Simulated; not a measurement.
# Vibrational modes of SnS₂

Berndtite-2T (SnS₂, space group P3̄m1, No. 164), a = 3.651 Å and c = 6.070 Å. Drawn are two of the zone-centre modes. The arrows give direction and relative size of each atom's displacement. Modes computed with PBEsol by linear response (a plane-wave cutoff of 420 eV and 9 × 9 × 4 k-points), at the computed lattice constants.

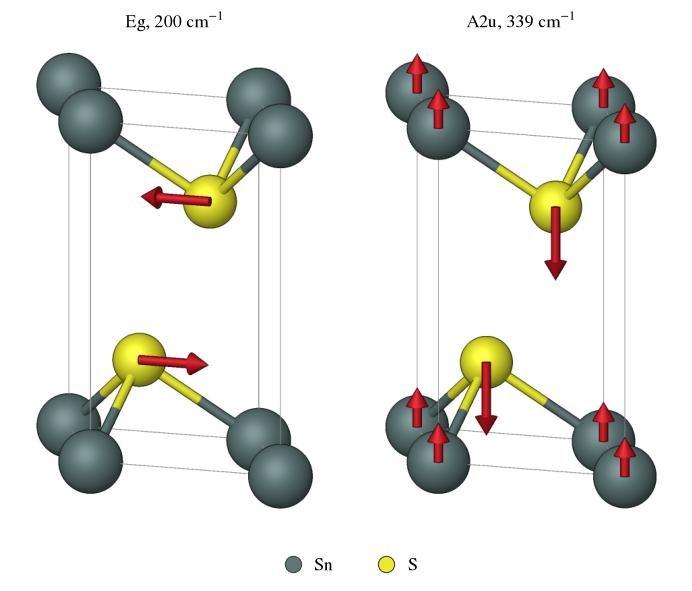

The Eg mode at 200 cm⁻¹ is twofold, so the motion can also point elsewhere; in it the Sn atom stays at rest and the S atoms move. The A2u mode at 339 cm⁻¹: S has 65 % of the kinetic energy.

Away from the zone centre this structure has imaginary frequencies with PBEsol, so it isn't stable at this level.

Its layers are held together partly by dispersion forces, which PBEsol leaves out, so spacings and soft modes between them are uncertain.

Cost of the run (DFPT phonons, PBEsol, SnS2, 3 atoms, k-mesh 9×9×4, cutoff 420 eV): 11 s of wall time on 4 threads of Arm Neoverse V2, shared host.
